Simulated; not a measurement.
System: TiSe2 (model structure).

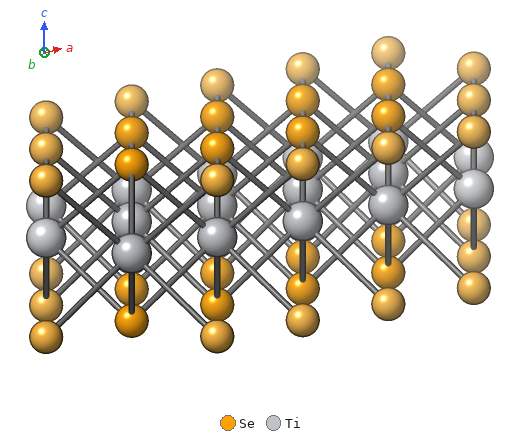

The structure (selenium orange, titanium light grey). 3×2×1 cells are drawn. Some periodic images of atoms are drawn too.

The cell holds 3 atoms: 2 Se and 1 Ti. Its edges and angles: a = 3.632 Å, b = 6.232 Å, c = 18.240 Å, α = 90.0°, β = 90.0°, γ = 29.0°. All S replaced by Se in a single layer of TiS2. Vacuum lies along c.

```
Se Ti
1.0
     3.63224    0.00000    0.00000
     5.44835    3.02462    0.00000
     0.00000    0.00000   18.24000
Se Ti
2 1
Direct
  0.00000 0.33333 0.41122
  0.00000 0.33333 0.58878
  0.00000 0.00000 0.50000
```

Level of theory: DFT, PBE, plane-wave PAW, default files, scalar-relativistic, independent-particle optical response without local fields. Settings: response mesh 26×26×1, line width 0.1 eV, cutoff 420 eV, fixed occupations, geometry relaxed. Values taken over the cell's volume include its vacuum. The atoms keep their fractional positions in the strained cell; they aren't relaxed. Excitons and phonon-assisted transitions are missing, and so are local fields; PBE gaps are as a rule too small, which pulls the onset down and the polarisability up.

**Question.** What does the calculation give for the absorbance of the free sheet against photon energy?

Light drives vertical transitions, so the absorption sets in only above the least direct gap, 0.86 eV, apart from the broadening. Distinct peaks of the absorbance of the free sheet (E ∥ x) stand at 3.35, 5.00, 8.55, 10.00 and 11.00 eV; the one at 3.35 eV is strongest. It passes 3 % of its top at 0.9 eV.

The absorbance of the free sheet has structure finer than the step of the table below, so its rows give means over 0.5 eV, whole bins alone (the curve runs from 0 to 15 eV). Peaks (eV: height): E ∥ x 1.40: 7.06, 3.35: 20.7, 5.00: 14.1, 8.55: 15.5, 10.00: 13.2, 11.00: 11.2; E ∥ y 1.05: 8.04, 3.35: 21.3, 4.75: 13.0, 7.70: 11.3, 8.55: 14.0, 9.65: 14.4, 11.45: 11.9.

Table of absorbance of the free sheet by photon energy; means over each step:

```tsv
photon energy (eV)	E ∥ x (%)	E ∥ y (%)
0.5	7.5e-4	0.00295
1.0	1.60	4.90
1.5	5.83	3.79
2.0	2.64	2.07
2.5	7.63	5.49
3.0	15.2	15.5
3.5	18.6	19.7
4.0	12.1	12.6
4.5	10.6	10.5
5.0	11.1	10.4
5.5	3.75	3.99
6.0	2.85	3.56
6.5	4.24	3.91
7.0	3.26	3.69
7.5	5.95	5.81
8.0	10.6	9.47
8.5	14.2	12.7
9.0	12.0	12.9
9.5	12.9	14.0
10.0	12.4	12.1
10.5	8.48	8.80
11.0	10.0	10.4
11.5	9.97	10.8
12.0	7.82	7.36
12.5	7.57	7.17
13.0	6.27	6.58
13.5	5.73	5.83
14.0	5.93	5.96
14.5	5.86	5.46
```

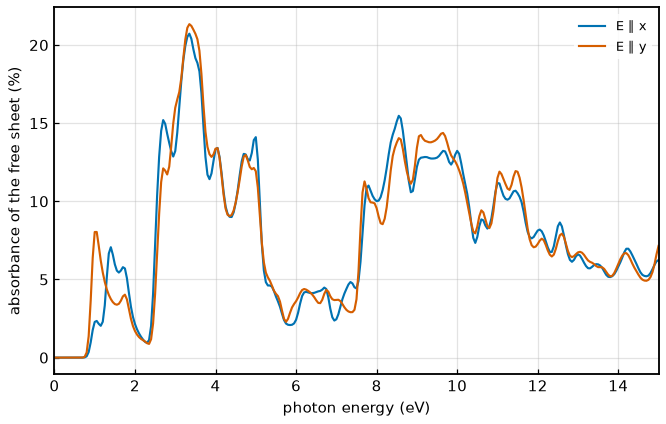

Absorbance of the free sheet, plotted against photon energy.

Cost of the run (SCF and optical response, PBE, TiSe2, 3 atoms, k-mesh 15×15×1, cutoff 420 eV, dense mesh 26×26×1): 1.7 min of wall time on 4 threads of AMD EPYC 7R13 (Zen 3), shared host.

[Logs are printed without paths, hosts, clocks, repeated set-up lines and the standing remarks that a program may print on its own settings, such as how far it seeks lower states.]

[Hosts, paths, dates, database ids (printed as entryN), source tags and the programs' standing remarks are cut or masked in the printed files.]
